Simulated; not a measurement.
SiBr2Cl2: molecular dynamics

- system: SiBr2Cl2
- method: RKS r2SCAN-d3bjatm/6-31G*

The geometry comes from this level: PBE0-D4/def2-TZVP.

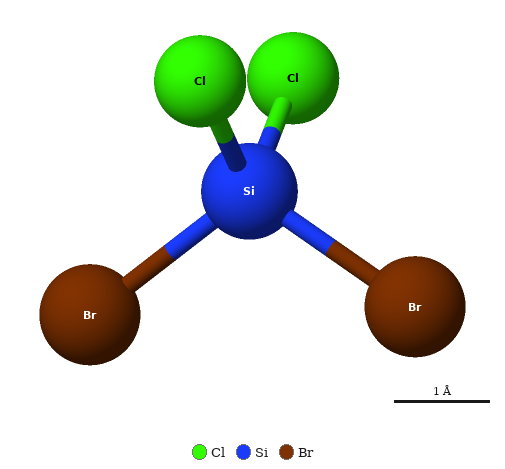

*The input geometry (ball-and-stick view, seen at a tilt).*

Bond lengths as drawn: Br–Si 2.19 Å and Cl–Si 2.03 Å.

## Summary

```tsv
quantity	value
outcome	finished
mean temperature over the second half	860 K
trajectory	20 steps, 10 fs
ensemble	nvt_langevin
temperature in the input	1000 K
time step	0.5 fs
potential energy (last step)	−172999.5991 eV
mean-field energy (last step)	−172999.5280 eV
dispersion energy (last step)	−0.0711 eV
SCF solution under orbital rotations (last step)	stable
largest force (length of the vector) (last step)	2.531 eV/Å
dipole moment (last step)	0.53 D
hardware	4 threads of Arm Neoverse V2, 23 GiB of memory available, shared host
wall time	61 s (CPU time 3.9 min)
peak memory	0.23 GiB
```

## Notes

So short a trajectory is not equilibrated. The logged temperature at the start can lie below the typed one, since it is counted over all degrees of freedom.

## Input
```yaml
crystal:
  periodic: [false, false, false]
  atoms:
    - {symbol: Cl, position_ang: [-0.615439, -0.277075, 1.920455]}
    - {symbol: Si, position_ang: [0.023112, -0.035386, 0.013872]}
    - {symbol: Cl, position_ang: [1.598195, -1.264430, -0.317464]}
    - {symbol: Br, position_ang: [-1.598978, -0.539446, -1.368211]}
    - {symbol: Br, position_ang: [0.642812, 2.042838, -0.290052]}
basis:
  gaussian: {orbitals: "6-31G*"}
hamiltonian: {xc: {name: r2SCAN}, dispersion: d3bjatm}
md: {timestep: 0.5 fs, n_steps: 20, ensemble: nvt_langevin, temperature: 1000, initial_velocities: maxwell_boltzmann, friction: 0.01, seed: 966}
```

Launched with:
```bash
dft run in.yaml --threads 4 --pin off --events-out ev --progress --plain --max-ram 10444MiB
```

## What the program printed
```
Functional definition: r2SCAN
  name "r2SCAN"
  cite "Furness, Kaplan, Ning, Perdew & Sun, J. Phys. Chem. Lett. 11, 8208 (2020) doi:10.1021/acs.jpclett.0c02405"
  cite "Furness, Kaplan, Ning, Perdew & Sun, J. Phys. Chem. Lett. 11, 9248 (2020) doi:10.1021/acs.jpclett.0c03077"
  parent r2scan
  parameter k0 = 0.174
  parameter k1 = 0.065
  parameter a1 = 4.9479
  exchange = r2scan_x(k0 = k0, k1 = k1, a1 = a1)
  correlation = r2scan_c
1360 factors; their error is unknown
mean field evaluation 1: about -172999.2460 eV, gradient 1.4e1 eV
mean field evaluation 2: about -172999.2695 eV, gradient 1.4e1 eV
mean field evaluation 4: about -172999.7433 eV, gradient 8.9e-1 eV
mean field evaluation 8: about -172999.7402 eV, gradient 8.7e-3 eV
mean field evaluation 16: about -172999.6816 eV, gradient 3.8e-5 eV
mean field -172999.68161513 eV, -6357.6210359600 hartree, gradient 3.8e-5 eV, S^2 0.000000; 0 other end points of the search recorded, 0 dependent functions left out
the calculation of the forces begins
reference -172999.68162420 eV, -6357.6210362934 hartree; 59, 59 occupied and 68, 68 virtual orbitals, 1360 factors
md step     0: t =     0.00 fs  T =   800.0 K  F+E_penalty+E_count = -172999.75259644 eV  E_kin = 0.517040 eV  (25 SCF iters)
these checks for a lower state are left out or cut short: starts, cluster_reference, orbital_swaps, neighbouring_geometries, increment
1360 factors; their error is unknown
mean field -172999.67943671 eV, -6357.6209559047 hartree, gradient 2.4e-5 eV, S^2 0.000000; 0 other end points of the search recorded, 0 dependent functions left out
[... from here on the field's lines of each further geometry are left out, up to the last ...]
md step     1: t =     0.50 fs  T =   825.3 K  F+E_penalty+E_count = -172999.75042793 eV  E_kin = 0.533375 eV  (31 SCF iters)
md step     2: t =     1.00 fs  T =   821.0 K  F+E_penalty+E_count = -172999.74758012 eV  E_kin = 0.530596 eV  (31 SCF iters)
md step     3: t =     1.50 fs  T =   804.5 K  F+E_penalty+E_count = -172999.74392756 eV  E_kin = 0.519975 eV  (31 SCF iters)
md step     4: t =     2.00 fs  T =   766.9 K  F+E_penalty+E_count = -172999.73944819 eV  E_kin = 0.495628 eV  (31 SCF iters)
md step     5: t =     2.50 fs  T =   800.4 K  F+E_penalty+E_count = -172999.73394483 eV  E_kin = 0.517308 eV  (30 SCF iters)
md step     6: t =     3.00 fs  T =   816.3 K  F+E_penalty+E_count = -172999.72764331 eV  E_kin = 0.527543 eV  (30 SCF iters)
md step     7: t =     3.50 fs  T =   857.2 K  F+E_penalty+E_count = -172999.72088377 eV  E_kin = 0.554012 eV  (31 SCF iters)
md step     8: t =     4.00 fs  T =   846.8 K  F+E_penalty+E_count = -172999.71356215 eV  E_kin = 0.547278 eV  (30 SCF iters)
md step     9: t =     4.50 fs  T =   880.8 K  F+E_penalty+E_count = -172999.70567483 eV  E_kin = 0.569237 eV  (31 SCF iters)
md step    10: t =     5.00 fs  T =   907.2 K  F+E_penalty+E_count = -172999.69740346 eV  E_kin = 0.586298 eV  (31 SCF iters)
md step    11: t =     5.50 fs  T =   918.4 K  F+E_penalty+E_count = -172999.68903155 eV  E_kin = 0.593540 eV  (30 SCF iters)
md step    12: t =     6.00 fs  T =   838.6 K  F+E_penalty+E_count = -172999.68026478 eV  E_kin = 0.541992 eV  (31 SCF iters)
md step    13: t =     6.50 fs  T =   817.9 K  F+E_penalty+E_count = -172999.67094718 eV  E_kin = 0.528617 eV  (31 SCF iters)
md step    14: t =     7.00 fs  T =   805.6 K  F+E_penalty+E_count = -172999.66147630 eV  E_kin = 0.520662 eV  (30 SCF iters)
md step    15: t =     7.50 fs  T =   799.4 K  F+E_penalty+E_count = -172999.65171266 eV  E_kin = 0.516634 eV  (30 SCF iters)
md step    16: t =     8.00 fs  T =   783.9 K  F+E_penalty+E_count = -172999.64197060 eV  E_kin = 0.506612 eV  (26 SCF iters)
md step    17: t =     8.50 fs  T =   858.2 K  F+E_penalty+E_count = -172999.63235555 eV  E_kin = 0.554646 eV  (31 SCF iters)
md step    18: t =     9.00 fs  T =   936.9 K  F+E_penalty+E_count = -172999.62197448 eV  E_kin = 0.605523 eV  (31 SCF iters)
md step    19: t =     9.50 fs  T =   900.3 K  F+E_penalty+E_count = -172999.61027026 eV  E_kin = 0.581889 eV  (30 SCF iters)
the calculation of the forces begins
reference -172999.52799580 eV, -6357.6153905540 hartree; 59, 59 occupied and 68, 68 virtual orbitals, 1360 factors
1360 factors; their error is unknown
mean field -172999.52798674 eV, -6357.6153902210 hartree, gradient 2.0e-5 eV, S^2 0.000000; 1 other end points of the search recorded, 0 dependent functions left out
the calculation of the forces begins
reference -172999.52799580 eV, -6357.6153905540 hartree; 59, 59 occupied and 68, 68 virtual orbitals, 1360 factors
md step    20: t =    10.00 fs  T =   896.3 K  F+E_penalty+E_count = -172999.59906359 eV  E_kin = 0.579293 eV  (26 SCF iters)
```

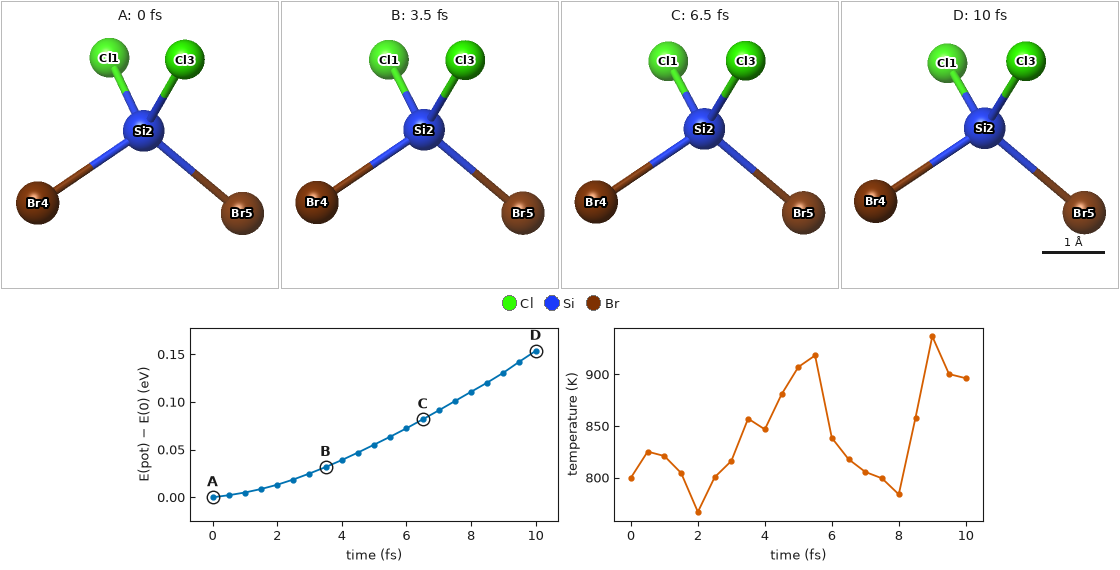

*Frames of the molecular dynamics (ball-and-stick, seen at a tilt) above the curves, on which the letters mark them.*

The trajectory kept here has 21 frames over 10 fs. The temperature starts at 800 K, ranges from 767 to 937 K and averages 860 K over the second half. The potential energy ends 0.154 eV above its first value. After an unweighted best fit of the last frame on the first, the root-mean-square displacement is 0.06 Å.

```
Total energy: -172999.59907265 eV, -6357.6180025798 hartree
Atom 0 at    -0.674897    -0.211594     1.832797 Å, force    -0.646286    -0.296517     2.347150 eV/Å
Atom 1 at     0.053704    -0.049078     0.042222 Å, force    -0.253730     0.957911    -2.329261 eV/Å
Atom 2 at     1.596617    -1.266049    -0.321835 Å, force     0.666826    -0.579669    -0.020216 eV/Å
Atom 3 at    -1.619773    -0.554695    -1.346583 Å, force     0.256077     0.065460     0.003470 eV/Å
Atom 4 at     0.706256     2.047160    -0.296234 Å, force    -0.022887    -0.147185    -0.001143 eV/Å
Dipole moment:     0.029971    -0.027928     0.102525 e Å
```

## Trajectory as extended XYZ (Å, eV, eV/Å), 18 of the 21 frames kept, from step=0 to step=20
```
5
Properties=species:S:1:pos:R:3:forces:R:3 step=0 time_fs=0.0 energy=-172999.75260 temperature=800.0
Cl   -0.6154   -0.2771    1.9205   -0.1080  -0.0543   0.3544
Si    0.0231   -0.0354    0.0139   -0.0691   0.1086  -0.1163
Cl    1.5982   -1.2644   -0.3175    0.2901  -0.2318  -0.0480
Br   -1.5990   -0.5394   -1.3682   -0.1951  -0.0709  -0.1617
Br    0.6428    2.0428   -0.2901    0.0821   0.2484  -0.0284
5
Properties=species:S:1:pos:R:3:forces:R:3 step=1 time_fs=0.5 energy=-172999.75043 temperature=825.3
Cl   -0.6192   -0.2733    1.9160   -0.1261  -0.0697   0.4486
Si    0.0250   -0.0359    0.0159   -0.1053   0.1409  -0.2262
Cl    1.5979   -1.2644   -0.3175    0.3149  -0.2527  -0.0457
Br   -1.5999   -0.5404   -1.3669   -0.1670  -0.0627  -0.1476
Br    0.6448    2.0424   -0.2903    0.0834   0.2442  -0.0291
5
Properties=species:S:1:pos:R:3:forces:R:3 step=2 time_fs=1.0 energy=-172999.74758 temperature=821.0
Cl   -0.6226   -0.2695    1.9115   -0.1469  -0.0856   0.5469
Si    0.0267   -0.0366    0.0178   -0.1361   0.1798  -0.3409
Cl    1.5975   -1.2645   -0.3176    0.3389  -0.2733  -0.0438
Br   -1.6010   -0.5412   -1.3658   -0.1384  -0.0543  -0.1329
Br    0.6472    2.0422   -0.2907    0.0825   0.2335  -0.0293
5
Properties=species:S:1:pos:R:3:forces:R:3 step=4 time_fs=2.0 energy=-172999.73945 temperature=766.9
Cl   -0.6285   -0.2626    1.9025   -0.1980  -0.1173   0.7580
Si    0.0298   -0.0387    0.0219   -0.1815   0.2838  -0.5864
Cl    1.5969   -1.2643   -0.3172    0.3892  -0.3187  -0.0426
Br   -1.6033   -0.5427   -1.3638   -0.0822  -0.0385  -0.1033
Br    0.6526    2.0422   -0.2914    0.0724   0.1906  -0.0257
5
Properties=species:S:1:pos:R:3:forces:R:3 step=5 time_fs=2.5 energy=-172999.73395 temperature=800.4
Cl   -0.6310   -0.2595    1.8979   -0.2291  -0.1337   0.8739
Si    0.0310   -0.0400    0.0239   -0.1923   0.3418  -0.7173
Cl    1.5966   -1.2643   -0.3169    0.4129  -0.3409  -0.0428
Br   -1.6045   -0.5433   -1.3629   -0.0567  -0.0316  -0.0905
Br    0.6554    2.0423   -0.2917    0.0653   0.1645  -0.0233
5
Properties=species:S:1:pos:R:3:forces:R:3 step=6 time_fs=3.0 energy=-172999.72764 temperature=816.3
Cl   -0.6335   -0.2563    1.8930   -0.2610  -0.1497   0.9893
Si    0.0323   -0.0411    0.0256   -0.2038   0.3986  -0.8452
Cl    1.5964   -1.2641   -0.3166    0.4374  -0.3641  -0.0440
Br   -1.6057   -0.5438   -1.3622   -0.0311  -0.0248  -0.0784
Br    0.6585    2.0424   -0.2919    0.0584   0.1400  -0.0217
5
Properties=species:S:1:pos:R:3:forces:R:3 step=7 time_fs=3.5 energy=-172999.72088 temperature=857.2
Cl   -0.6363   -0.2532    1.8884   -0.2910  -0.1642   1.0984
Si    0.0338   -0.0420    0.0273   -0.2204   0.4507  -0.9695
Cl    1.5961   -1.2640   -0.3164    0.4620  -0.3866  -0.0448
Br   -1.6071   -0.5444   -1.3615   -0.0021  -0.0161  -0.0638
Br    0.6617    2.0426   -0.2919    0.0515   0.1162  -0.0203
5
Properties=species:S:1:pos:R:3:forces:R:3 step=8 time_fs=4.0 energy=-172999.71356 temperature=846.8
Cl   -0.6391   -0.2499    1.8840   -0.3198  -0.1780   1.2042
Si    0.0354   -0.0429    0.0291   -0.2405   0.4999  -1.0953
Cl    1.5959   -1.2640   -0.3163    0.4848  -0.4075  -0.0445
Br   -1.6085   -0.5453   -1.3609    0.0306  -0.0062  -0.0460
Br    0.6650    2.0430   -0.2920    0.0448   0.0918  -0.0184
5
Properties=species:S:1:pos:R:3:forces:R:3 step=9 time_fs=4.5 energy=-172999.70568 temperature=880.8
Cl   -0.6421   -0.2465    1.8795   -0.3479  -0.1916   1.3080
Si    0.0371   -0.0437    0.0307   -0.2575   0.5481  -1.2176
Cl    1.5959   -1.2639   -0.3167    0.5062  -0.4273  -0.0433
Br   -1.6098   -0.5461   -1.3604    0.0608   0.0027  -0.0306
Br    0.6682    2.0434   -0.2923    0.0384   0.0681  -0.0165
5
Properties=species:S:1:pos:R:3:forces:R:3 step=11 time_fs=5.5 energy=-172999.68903 temperature=918.4
Cl   -0.6478   -0.2397    1.8706   -0.3994  -0.2153   1.4993
Si    0.0407   -0.0447    0.0329   -0.2938   0.6371  -1.4310
Cl    1.5960   -1.2631   -0.3179    0.5546  -0.4723  -0.0432
Br   -1.6121   -0.5475   -1.3587    0.1113   0.0186  -0.0102
Br    0.6754    2.0439   -0.2929    0.0273   0.0319  -0.0150
5
Properties=species:S:1:pos:R:3:forces:R:3 step=12 time_fs=6.0 energy=-172999.68027 temperature=838.6
Cl   -0.6504   -0.2366    1.8664   -0.4245  -0.2251   1.5903
Si    0.0425   -0.0454    0.0339   -0.3113   0.6848  -1.5288
Cl    1.5957   -1.2631   -0.3181    0.5816  -0.4960  -0.0446
Br   -1.6132   -0.5484   -1.3575    0.1332   0.0257  -0.0032
Br    0.6791    2.0443   -0.2932    0.0210   0.0106  -0.0138
5
Properties=species:S:1:pos:R:3:forces:R:3 step=13 time_fs=6.5 energy=-172999.67095 temperature=817.9
Cl   -0.6531   -0.2336    1.8624   -0.4517  -0.2349   1.6847
Si    0.0440   -0.0461    0.0352   -0.3201   0.7342  -1.6306
Cl    1.5954   -1.2631   -0.3180    0.6055  -0.5177  -0.0452
Br   -1.6142   -0.5492   -1.3563    0.1528   0.0318   0.0026
Br    0.6827    2.0446   -0.2937    0.0135  -0.0135  -0.0115
5
Properties=species:S:1:pos:R:3:forces:R:3 step=14 time_fs=7.0 energy=-172999.66148 temperature=805.6
Cl   -0.6561   -0.2304    1.8584   -0.4787  -0.2442   1.7777
Si    0.0453   -0.0467    0.0365   -0.3237   0.7770  -1.7318
Cl    1.5952   -1.2631   -0.3181    0.6249  -0.5357  -0.0441
Br   -1.6151   -0.5499   -1.3552    0.1706   0.0375   0.0073
Br    0.6862    2.0449   -0.2942    0.0070  -0.0345  -0.0092
5
Properties=species:S:1:pos:R:3:forces:R:3 step=15 time_fs=7.5 energy=-172999.65171 temperature=799.4
Cl   -0.6591   -0.2272    1.8544   -0.5063  -0.2536   1.8716
Si    0.0468   -0.0473    0.0377   -0.3241   0.8132  -1.8339
Cl    1.5951   -1.2635   -0.3182    0.6399  -0.5499  -0.0420
Br   -1.6159   -0.5506   -1.3542    0.1884   0.0430   0.0118
Br    0.6896    2.0450   -0.2947    0.0020  -0.0527  -0.0075
5
Properties=species:S:1:pos:R:3:forces:R:3 step=16 time_fs=8.0 energy=-172999.64197 temperature=783.9
Cl   -0.6621   -0.2241    1.8502   -0.5331  -0.2622   1.9625
Si    0.0483   -0.0477    0.0387   -0.3241   0.8443  -1.9295
Cl    1.5951   -1.2640   -0.3183    0.6535  -0.5625  -0.0403
Br   -1.6167   -0.5513   -1.3530    0.2054   0.0481   0.0141
Br    0.6929    2.0451   -0.2952   -0.0016  -0.0677  -0.0068
5
Properties=species:S:1:pos:R:3:forces:R:3 step=18 time_fs=9.0 energy=-172999.62197 temperature=936.9
Cl   -0.6684   -0.2180    1.8415   -0.5860  -0.2788   2.1446
Si    0.0513   -0.0485    0.0401   -0.3033   0.9025  -2.1176
Cl    1.5958   -1.2652   -0.3195    0.6664  -0.5763  -0.0332
Br   -1.6183   -0.5529   -1.3502    0.2340   0.0573   0.0114
Br    0.6997    2.0459   -0.2958   -0.0112  -0.1047  -0.0051
5
Properties=species:S:1:pos:R:3:forces:R:3 step=19 time_fs=9.5 energy=-172999.61027 temperature=900.3
Cl   -0.6716   -0.2149    1.8370   -0.6180  -0.2884   2.2509
Si    0.0525   -0.0489    0.0412   -0.2773   0.9318  -2.2285
Cl    1.5963   -1.2656   -0.3205    0.6670  -0.5785  -0.0270
Br   -1.6190   -0.5538   -1.3485    0.2456   0.0614   0.0078
Br    0.7031    2.0464   -0.2959   -0.0172  -0.1263  -0.0032
5
Properties=species:S:1:pos:R:3:forces:R:3 step=20 time_fs=10.0 energy=-172999.59906 temperature=896.3
Cl   -0.6749   -0.2116    1.8328   -0.6463  -0.2965   2.3472
Si    0.0537   -0.0491    0.0422   -0.2537   0.9579  -2.3293
Cl    1.5966   -1.2660   -0.3218    0.6668  -0.5797  -0.0202
Br   -1.6198   -0.5547   -1.3466    0.2561   0.0655   0.0035
Br    0.7063    2.0472   -0.2962   -0.0229  -0.1472  -0.0011
```
